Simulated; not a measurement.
## Molecular dynamics, with input and output: CH7BOSi (part 1 of 3)

System: CH7BOSi, SMILES C[SiH2]BO.
Method: RKS r2SCAN-d3bjatm/6-31G*.

The geometry comes from this level: PBE0-D4/def2-TZVP. Figures and captions count atoms from 1; the log counts them from 0 in places.

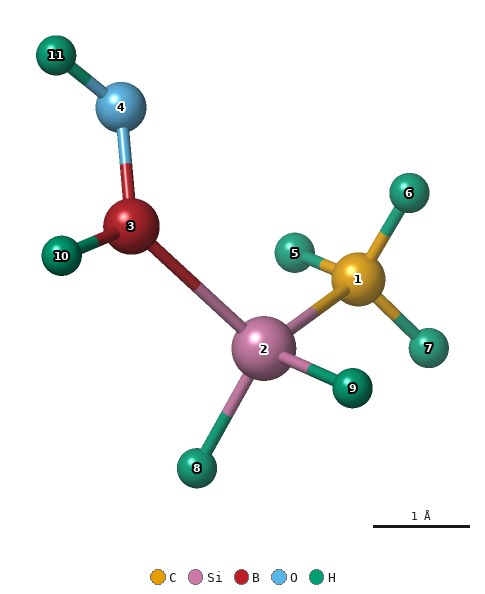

The input geometry (ball-and-stick view, seen at a tilt; atoms are numbered from 1 in the order of the input).

### The input
```yaml
crystal:
  periodic: [false, false, false]
  atoms:
    - {symbol: C, position_ang: [-0.297054, 1.512310, -0.692759]}
    - {symbol: Si, position_ang: [0.524219, -0.174420, -0.738744]}
    - {symbol: B, position_ang: [0.108853, -1.330571, 0.873285]}
    - {symbol: O, position_ang: [-0.688122, -0.829213, 1.845738]}
    - {symbol: H, position_ang: [-1.383671, 1.408724, -0.651398]}
    - {symbol: H, position_ang: [0.017933, 2.068025, 0.193317]}
    - {symbol: H, position_ang: [-0.042860, 2.102659, -1.575524]}
    - {symbol: H, position_ang: [0.108189, -0.911373, -1.971127]}
    - {symbol: H, position_ang: [2.007736, -0.017017, -0.837117]}
    - {symbol: H, position_ang: [0.546094, -2.448392, 0.999116]}
    - {symbol: H, position_ang: [-0.836018, -1.437730, 2.575814]}
basis:
  gaussian: {orbitals: "6-31G*"}
hamiltonian: {xc: {name: r2SCAN}, dispersion: d3bjatm}
md: {timestep: 2 fs, n_steps: 50, ensemble: nvt_nose_hoover, temperature: 300, initial_velocities: maxwell_boltzmann, seed: 681}
```

Machine: 2 threads of Arm Neoverse V1, 23 GiB of memory available, shared host.

Launched with:
```bash
dft run in.yaml --threads 2 --pin off --events-out ev --progress --plain --max-ram 4352MiB
```

### What the program printed
```
Functional definition: r2SCAN
  name "r2SCAN"
  cite "Furness, Kaplan, Ning, Perdew & Sun, J. Phys. Chem. Lett. 11, 8208 (2020) doi:10.1021/acs.jpclett.0c02405"
  cite "Furness, Kaplan, Ning, Perdew & Sun, J. Phys. Chem. Lett. 11, 9248 (2020) doi:10.1021/acs.jpclett.0c03077"
  parent r2scan
  parameter k0 = 0.174
  parameter k1 = 0.065
  parameter a1 = 4.9479
  exchange = r2scan_x(k0 = k0, k1 = k1, a1 = a1)
  correlation = r2scan_c
965 factors; their error is unknown
mean field evaluation 1: about -11742.1401 eV, gradient 5.9e1 eV
mean field evaluation 2: about -11729.7688 eV, gradient 9.5e1 eV
mean field evaluation 4: about -11749.2723 eV, gradient 4.3e0 eV
mean field evaluation 8: about -11749.3251 eV, gradient 7.4e-2 eV
mean field evaluation 16: about -11749.2493 eV, gradient 7.6e-6 eV
mean field -11749.24928064 eV, -431.7769471363 hartree, gradient 8.2e-6 eV, S^2 0.000000; 0 other end points of the search recorded, 0 dependent functions left out
the calculation of the forces begins
reference -11749.24928961 eV, -431.7769474660 hartree; 20, 20 occupied and 58, 58 virtual orbitals, 965 factors
md step     0: t =     0.00 fs  T =   300.0 K  F+E_penalty+E_count = -11749.30407994 eV  E_kin = 0.349002 eV  conserved = -11748.95507794 eV  (26 SCF iters)
these checks for a lower state are left out or cut short: starts, cluster_reference, orbital_swaps, neighbouring_geometries, increment
965 factors; their error is unknown
mean field -11749.12869337 eV, -431.7725156358 hartree, gradient 9.4e-6 eV, S^2 0.000000; 0 other end points of the search recorded, 0 dependent functions left out
the calculation of the forces begins
reference -11749.12870234 eV, -431.7725159654 hartree; 20, 20 occupied and 58, 58 virtual orbitals, 965 factors
md step     1: t =     2.00 fs  T =   220.3 K  F+E_penalty+E_count = -11749.18354398 eV  E_kin = 0.256322 eV  conserved = -11748.92722891 eV  (29 SCF iters, 3 dispersion substeps)
[... from here on the SCF iterations and repeated set-up lines of each step are left out, up to the last step ...]
md step     2: t =     4.00 fs  T =   166.6 K  F+E_penalty+E_count = -11749.12267503 eV  E_kin = 0.193835 eV  conserved = -11748.92889690 eV  (29 SCF iters, 3 dispersion substeps)
md step     3: t =     6.00 fs  T =   150.7 K  F+E_penalty+E_count = -11749.11967104 eV  E_kin = 0.175327 eV  conserved = -11748.94450518 eV  (29 SCF iters, 3 dispersion substeps)
md step     4: t =     8.00 fs  T =    83.7 K  F+E_penalty+E_count = -11749.01602210 eV  E_kin = 0.097380 eV  conserved = -11748.91893421 eV  (30 SCF iters, 3 dispersion substeps)
md step     5: t =    10.00 fs  T =    96.2 K  F+E_penalty+E_count = -11749.05139574 eV  E_kin = 0.111878 eV  conserved = -11748.93997162 eV  (30 SCF iters, 3 dispersion substeps)
md step     6: t =    12.00 fs  T =   100.1 K  F+E_penalty+E_count = -11749.04181994 eV  E_kin = 0.116492 eV  conserved = -11748.92602079 eV  (30 SCF iters, 3 dispersion substeps)
md step     7: t =    14.00 fs  T =   155.4 K  F+E_penalty+E_count = -11749.11164405 eV  E_kin = 0.180794 eV  conserved = -11748.93193506 eV  (30 SCF iters, 3 dispersion substeps)
md step     8: t =    16.00 fs  T =   205.1 K  F+E_penalty+E_count = -11749.18396820 eV  E_kin = 0.238617 eV  conserved = -11748.94707037 eV  (30 SCF iters, 3 dispersion substeps)
md step     9: t =    18.00 fs  T =   174.0 K  F+E_penalty+E_count = -11749.11587085 eV  E_kin = 0.202389 eV  conserved = -11748.91592680 eV  (30 SCF iters, 3 dispersion substeps)
md step    10: t =    20.00 fs  T =   227.2 K  F+E_penalty+E_count = -11749.20890985 eV  E_kin = 0.264365 eV  conserved = -11748.94783588 eV  (29 SCF iters, 3 dispersion substeps)
md step    11: t =    22.00 fs  T =   203.4 K  F+E_penalty+E_count = -11749.16482509 eV  E_kin = 0.236665 eV  conserved = -11748.93241567 eV  (28 SCF iters, 3 dispersion substeps)
md step    12: t =    24.00 fs  T =   150.2 K  F+E_penalty+E_count = -11749.10175921 eV  E_kin = 0.174792 eV  conserved = -11748.93207121 eV  (30 SCF iters, 3 dispersion substeps)
md step    13: t =    26.00 fs  T =   112.4 K  F+E_penalty+E_count = -11749.06002374 eV  E_kin = 0.130766 eV  conserved = -11748.93505399 eV  (28 SCF iters, 3 dispersion substeps)
md step    14: t =    28.00 fs  T =    85.7 K  F+E_penalty+E_count = -11749.01339982 eV  E_kin = 0.099722 eV  conserved = -11748.92005541 eV  (28 SCF iters, 3 dispersion substeps)
md step    15: t =    30.00 fs  T =   133.8 K  F+E_penalty+E_count = -11749.09336787 eV  E_kin = 0.155649 eV  conserved = -11748.94482018 eV  (28 SCF iters, 3 dispersion substeps)
md step    16: t =    32.00 fs  T =   134.0 K  F+E_penalty+E_count = -11749.07562092 eV  E_kin = 0.155894 eV  conserved = -11748.92778295 eV  (30 SCF iters, 3 dispersion substeps)
md step    17: t =    34.00 fs  T =   173.8 K  F+E_penalty+E_count = -11749.12166819 eV  E_kin = 0.202186 eV  conserved = -11748.92872020 eV  (27 SCF iters, 3 dispersion substeps)
md step    18: t =    36.00 fs  T =   237.3 K  F+E_penalty+E_count = -11749.21272025 eV  E_kin = 0.276012 eV  conserved = -11748.94761279 eV  (29 SCF iters, 3 dispersion substeps)
md step    19: t =    38.00 fs  T =   195.4 K  F+E_penalty+E_count = -11749.13807186 eV  E_kin = 0.227290 eV  conserved = -11748.92349648 eV  (29 SCF iters, 3 dispersion substeps)
md step    20: t =    40.00 fs  T =   172.5 K  F+E_penalty+E_count = -11749.12887513 eV  E_kin = 0.200678 eV  conserved = -11748.94251773 eV  (29 SCF iters, 3 dispersion substeps)
md step    21: t =    42.00 fs  T =   128.7 K  F+E_penalty+E_count = -11749.05627970 eV  E_kin = 0.149702 eV  conserved = -11748.92228123 eV  (30 SCF iters, 3 dispersion substeps)
md step    22: t =    44.00 fs  T =   140.2 K  F+E_penalty+E_count = -11749.08244908 eV  E_kin = 0.163111 eV  conserved = -11748.93635411 eV  (30 SCF iters, 3 dispersion substeps)
md step    23: t =    46.00 fs  T =   136.0 K  F+E_penalty+E_count = -11749.07452157 eV  E_kin = 0.158218 eV  conserved = -11748.93474398 eV  (29 SCF iters, 3 dispersion substeps)
md step    24: t =    48.00 fs  T =   132.1 K  F+E_penalty+E_count = -11749.05537737 eV  E_kin = 0.153665 eV  conserved = -11748.92161141 eV  (30 SCF iters, 3 dispersion substeps)
md step    25: t =    50.00 fs  T =   200.9 K  F+E_penalty+E_count = -11749.15413371 eV  E_kin = 0.233685 eV  conserved = -11748.94225497 eV  (30 SCF iters, 3 dispersion substeps)
md step    26: t =    52.00 fs  T =   214.8 K  F+E_penalty+E_count = -11749.15829836 eV  E_kin = 0.249888 eV  conserved = -11748.93267520 eV  (29 SCF iters, 3 dispersion substeps)
md step    27: t =    54.00 fs  T =   198.7 K  F+E_penalty+E_count = -11749.13511505 eV  E_kin = 0.231187 eV  conserved = -11748.93070730 eV  (29 SCF iters, 3 dispersion substeps)
md step    28: t =    56.00 fs  T =   193.0 K  F+E_penalty+E_count = -11749.13069677 eV  E_kin = 0.224483 eV  conserved = -11748.93544731 eV  (28 SCF iters, 3 dispersion substeps)
md step    29: t =    58.00 fs  T =   180.8 K  F+E_penalty+E_count = -11749.10329130 eV  E_kin = 0.210333 eV  conserved = -11748.92460644 eV  (29 SCF iters, 3 dispersion substeps)
md step    30: t =    60.00 fs  T =   175.3 K  F+E_penalty+E_count = -11749.11691149 eV  E_kin = 0.203908 eV  conserved = -11748.94702623 eV  (28 SCF iters, 3 dispersion substeps)
md step    31: t =    62.00 fs  T =    97.8 K  F+E_penalty+E_count = -11748.99546512 eV  E_kin = 0.113782 eV  conserved = -11748.91758652 eV  (30 SCF iters, 3 dispersion substeps)
md step    32: t =    64.00 fs  T =   105.7 K  F+E_penalty+E_count = -11749.02026080 eV  E_kin = 0.122972 eV  conserved = -11748.93466226 eV  (30 SCF iters, 3 dispersion substeps)
md step    33: t =    66.00 fs  T =   123.4 K  F+E_penalty+E_count = -11749.03619811 eV  E_kin = 0.143599 eV  conserved = -11748.93170123 eV  (28 SCF iters, 3 dispersion substeps)
md step    34: t =    68.00 fs  T =   129.4 K  F+E_penalty+E_count = -11749.03488990 eV  E_kin = 0.150557 eV  conserved = -11748.92541322 eV  (29 SCF iters, 3 dispersion substeps)
md step    35: t =    70.00 fs  T =   173.1 K  F+E_penalty+E_count = -11749.09400919 eV  E_kin = 0.201353 eV  conserved = -11748.93618623 eV  (29 SCF iters, 3 dispersion substeps)
md step    36: t =    72.00 fs  T =   222.1 K  F+E_penalty+E_count = -11749.13656399 eV  E_kin = 0.258346 eV  conserved = -11748.92502224 eV  (26 SCF iters, 3 dispersion substeps)
md step    37: t =    74.00 fs  T =   280.3 K  F+E_penalty+E_count = -11749.21623805 eV  E_kin = 0.326073 eV  conserved = -11748.94118726 eV  (29 SCF iters, 3 dispersion substeps)
md step    38: t =    76.00 fs  T =   230.9 K  F+E_penalty+E_count = -11749.14835644 eV  E_kin = 0.268619 eV  conserved = -11748.93507121 eV  (29 SCF iters, 3 dispersion substeps)
md step    39: t =    78.00 fs  T =   154.0 K  F+E_penalty+E_count = -11749.03760905 eV  E_kin = 0.179118 eV  conserved = -11748.91710383 eV  (29 SCF iters, 3 dispersion substeps)
md step    40: t =    80.00 fs  T =   159.3 K  F+E_penalty+E_count = -11749.07110588 eV  E_kin = 0.185366 eV  conserved = -11748.94707595 eV  (28 SCF iters, 3 dispersion substeps)
md step    41: t =    82.00 fs  T =    94.2 K  F+E_penalty+E_count = -11748.95838452 eV  E_kin = 0.109555 eV  conserved = -11748.91241551 eV  (29 SCF iters, 3 dispersion substeps)
md step    42: t =    84.00 fs  T =   112.2 K  F+E_penalty+E_count = -11749.00040895 eV  E_kin = 0.130515 eV  conserved = -11748.93536225 eV  (29 SCF iters, 3 dispersion substeps)
md step    43: t =    86.00 fs  T =   139.7 K  F+E_penalty+E_count = -11749.01962551 eV  E_kin = 0.162564 eV  conserved = -11748.92488240 eV  (30 SCF iters, 3 dispersion substeps)
md step    44: t =    88.00 fs  T =   203.3 K  F+E_penalty+E_count = -11749.09390069 eV  E_kin = 0.236541 eV  conserved = -11748.92843570 eV  (30 SCF iters, 3 dispersion substeps)
md step    45: t =    90.00 fs  T =   247.7 K  F+E_penalty+E_count = -11749.15682612 eV  E_kin = 0.288156 eV  conserved = -11748.94404658 eV  (29 SCF iters, 3 dispersion substeps)
md step    46: t =    92.00 fs  T =   197.9 K  F+E_penalty+E_count = -11749.06222964 eV  E_kin = 0.230258 eV  conserved = -11748.91159173 eV  (29 SCF iters, 3 dispersion substeps)
md step    47: t =    94.00 fs  T =   247.0 K  F+E_penalty+E_count = -11749.14205617 eV  E_kin = 0.287311 eV  conserved = -11748.93859875 eV  (29 SCF iters, 3 dispersion substeps)
md step    48: t =    96.00 fs  T =   250.2 K  F+E_penalty+E_count = -11749.13743312 eV  E_kin = 0.291098 eV  conserved = -11748.93489271 eV  (28 SCF iters, 3 dispersion substeps)
md step    49: t =    98.00 fs  T =   196.0 K  F+E_penalty+E_count = -11749.05269943 eV  E_kin = 0.228067 eV  conserved = -11748.91737979 eV  (29 SCF iters, 3 dispersion substeps)
these checks for a lower state are left out or cut short: starts, cluster_reference, orbital_swaps, neighbouring_geometries, increment
965 factors; their error is unknown
mean field -11749.00829226 eV, -431.7680909767 hartree, gradient 1.0e-5 eV, S^2 0.000000; 0 other end points of the search recorded, 0 dependent functions left out
the calculation of the forces begins
reference -11749.00830109 eV, -431.7680913011 hartree; 20, 20 occupied and 58, 58 virtual orbitals, 965 factors
965 factors; their error is unknown
mean field evaluation 416: about -11749.0083 eV, gradient 3.2e-2 eV
mean field -11749.00829226 eV, -431.7680909767 hartree, gradient 1.1e-5 eV, S^2 0.000000; 1 other end points of the search recorded, 0 dependent functions left out
the calculation of the forces begins
reference -11749.00830109 eV, -431.7680913011 hartree; 20, 20 occupied and 58, 58 virtual orbitals, 965 factors
md step    50: t =   100.00 fs  T =   185.7 K  F+E_penalty+E_count = -11749.06296759 eV  E_kin = 0.216039 eV  conserved = -11748.94324841 eV  (27 SCF iters, 3 dispersion substeps)
```

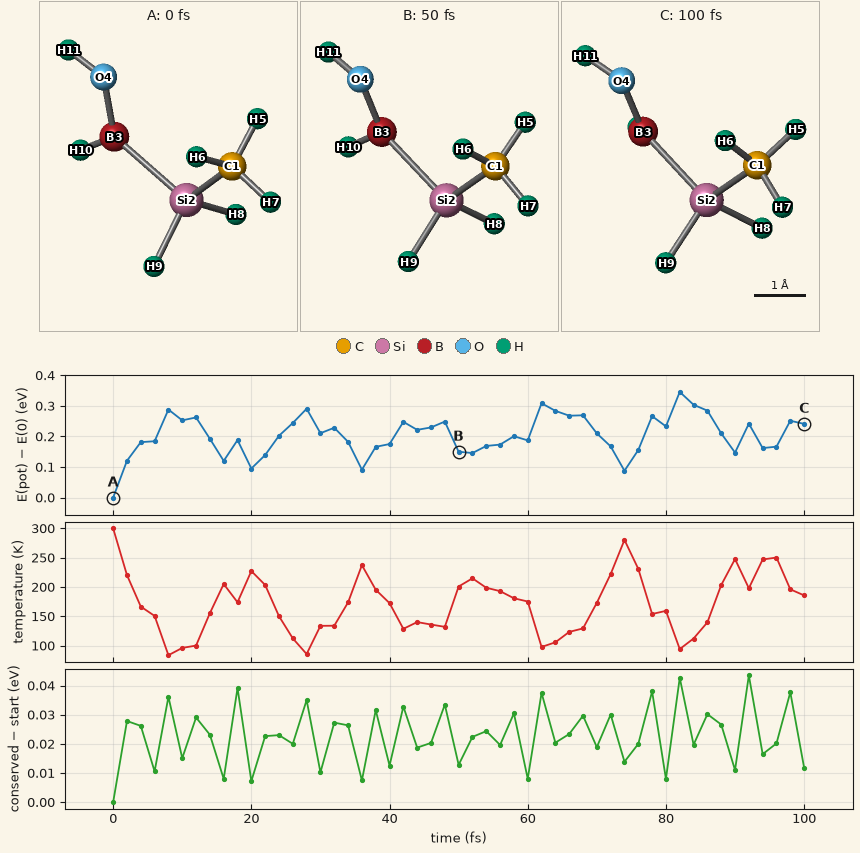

Frames of the molecular dynamics (ball-and-stick, seen at a tilt) above the curves, on which the letters mark them. The trajectory kept here has 51 frames over 100 fs. The temperature starts at 300 K, ranges from 84 to 300 K and averages 181 K over the second half. The potential energy ends 0.241 eV above its first value. The conserved quantity stays within 0.043 eV. After an unweighted best fit of the last frame on the first, the root-mean-square displacement is 0.32 Å, and H10 has moved furthest (0.69 Å).

```
Total energy: -11749.06297642 eV, -431.7701005824 hartree
Atom 0 at    -0.374597     1.495756    -0.745762 Å, force     0.486788    -0.307844     0.209945 eV/Å
Atom 1 at     0.560933    -0.164614    -0.695953 Å, force     0.201138    -0.093483    -1.187405 eV/Å
Atom 2 at    -0.028074    -1.394792     0.804423 Å, force    -0.969204     0.088486    -1.043884 eV/Å
Atom 3 at    -0.570568    -0.791241     1.890895 Å, force     0.749539     0.072063     0.475996 eV/Å
Atom 4 at    -1.404193     1.361730    -1.071939 Å, force    -0.215613    -0.088163    -0.043536 eV/Å
Atom 5 at    -0.374774     2.003522     0.217349 Å, force    -0.053432     0.044174     0.266019 eV/Å
Atom 6 at     0.126158     2.149440    -1.453644 Å, force     0.082755     0.252242    -0.304634 eV/Å
Atom 7 at     0.352517    -0.773332    -2.134396 Å, force     0.168417     0.233132     1.117989 eV/Å
Atom 8 at     2.072720     0.034135    -0.596715 Å, force    -0.463268     0.073402    -0.001776 eV/Å
Atom 9 at    -0.188417    -2.577978     0.614569 Å, force     0.495293    -0.168531     0.430569 eV/Å
Atom 10 at    -0.662947    -1.422567     2.618931 Å, force    -0.482412    -0.105480     0.080717 eV/Å
Dipole moment:    -0.125058    -0.144984     0.426878 e Å
```

### Trajectory as extended XYZ (Å, eV, eV/Å), 51 frames, from step=0 to step=50
```
11
Properties=species:S:1:pos:R:3:forces:R:3 step=0 time_fs=0.0 energy=-11749.30408 temperature=300.0
C    -0.2971    1.5123   -0.6928   -0.0003   0.0183  -0.0134
Si    0.5242   -0.1744   -0.7387    0.0224  -0.1579   0.0864
B     0.1089   -1.3306    0.8733    0.1391  -0.1455  -0.1245
O    -0.6881   -0.8292    1.8457   -0.1643   0.5221  -0.1279
H    -1.3837    1.4087   -0.6514   -0.1391   0.0088   0.0080
H     0.0179    2.0680    0.1933    0.0256   0.0859   0.1070
H    -0.0429    2.1027   -1.5755    0.0135   0.1041  -0.1040
H     0.1082   -0.9114   -1.9711    0.0015  -0.0282  -0.0666
H     2.0077   -0.0170   -0.8371    0.0669   0.0023  -0.0274
H     0.5461   -2.4484    0.9991    0.0442  -0.0947  -0.0003
H    -0.8360   -1.4377    2.5758   -0.0095  -0.3152   0.2627
11
Properties=species:S:1:pos:R:3:forces:R:3 step=1 time_fs=2.0 energy=-11749.18354 temperature=220.3
C    -0.3004    1.5128   -0.6896   -0.1832   0.3466  -1.8158
Si    0.5277   -0.1754   -0.7362   -0.1655   0.3140   0.8707
B     0.0866   -1.3388    0.8687    0.8974   0.0931  -0.4490
O    -0.6774   -0.8266    1.8451   -0.5848   0.6987  -0.0418
H    -1.4028    1.4250   -0.6519    0.3331   0.0484  -0.1554
H    -0.0013    2.0662    0.1807    0.3035   0.4650   0.5743
H     0.0018    2.1042   -1.6314   -0.5447  -0.6762   1.3364
H     0.1095   -0.9109   -1.9096   -0.2412  -0.4488  -0.9058
H     1.9877    0.0343   -0.8620    0.3344  -0.0675   0.0057
H     0.5780   -2.4237    1.0183   -0.0750  -0.3417  -0.0370
H    -0.8444   -1.4610    2.5403   -0.0739  -0.4319   0.6176
11
Properties=species:S:1:pos:R:3:forces:R:3 step=2 time_fs=4.0 energy=-11749.12268 temperature=166.6
C    -0.3043    1.5144   -0.6923   -0.0371   0.4617  -1.2857
Si    0.5309   -0.1760   -0.7326   -0.2945   0.4747   0.9984
B     0.0676   -1.3466    0.8626    1.5731   0.0688  -0.5683
O    -0.6680   -0.8224    1.8444   -1.1581  -0.1956   1.0223
H    -1.4092    1.4432   -0.6583    0.3798   0.0238  -0.2164
H    -0.0089    2.0821    0.1900    0.2027   0.1603   0.0849
H     0.0257    2.0798   -1.6361   -0.6204  -0.5169   1.2892
H     0.1016   -0.9275   -1.8827   -0.2664  -0.4943  -1.0879
H     1.9805    0.0831   -0.8866    0.3383  -0.1624   0.0449
H     0.6070   -2.4122    1.0362   -0.2719  -0.3174  -0.1228
H    -0.8556   -1.5009    2.5284    0.1546   0.4973  -0.1587
11
Properties=species:S:1:pos:R:3:forces:R:3 step=3 time_fs=6.0 energy=-11749.11967 temperature=150.7
C    -0.3083    1.5175   -0.6991    0.0984  -0.0260   0.8100
Si    0.5337   -0.1759   -0.7275   -0.4478   0.1935   0.3077
B     0.0542   -1.3542    0.8544    1.9604   0.0219  -0.3970
O    -0.6614   -0.8186    1.8461   -1.2979  -0.5337   1.0938
H    -1.4010    1.4622   -0.6730   -0.0330  -0.0465  -0.1775
H    -0.0087    2.1043    0.2026   -0.0135  -0.3274  -0.5663
H     0.0258    2.0357   -1.5914   -0.0945   0.4595  -0.2568
H     0.0836   -0.9631   -1.8975    0.0009  -0.0359  -0.4630
H     1.9862    0.1256   -0.9095    0.0991  -0.2876   0.0982
H     0.6257   -2.4127    1.0493   -0.4794  -0.1686  -0.2207
H    -0.8609   -1.5217    2.5104    0.2074   0.7507  -0.2284
11
Properties=species:S:1:pos:R:3:forces:R:3 step=4 time_fs=8.0 energy=-11749.01602 temperature=83.7
C    -0.3120    1.5206   -0.7033   -0.0580  -0.8626   2.2333
Si    0.5359   -0.1756   -0.7220   -0.5492  -0.1135  -0.5134
B     0.0478   -1.3618    0.8448    1.9354   0.1606   0.0132
O    -0.6580   -0.8161    1.8505   -0.8930   0.0425  -0.0157
H    -1.3941    1.4795   -0.6946   -0.4162  -0.1070  -0.1008
H    -0.0091    2.1138    0.1935   -0.0550  -0.3811  -0.5241
H     0.0222    2.0091   -1.5565    0.5294   1.3316  -1.8161
H     0.0655   -1.0001   -1.9300    0.2860   0.4613   0.2477
H     1.9957    0.1571   -0.9287   -0.1682  -0.3998   0.1580
H     0.6260   -2.4198    1.0540   -0.5766  -0.0995  -0.2817
H    -0.8582   -1.5138    2.4837   -0.0346  -0.0325   0.5996
```

Run time: the run behind this (11 atoms in its input) took 2 min on 2 threads of Arm Neoverse V1. The machine was shared, and the program was a development build.
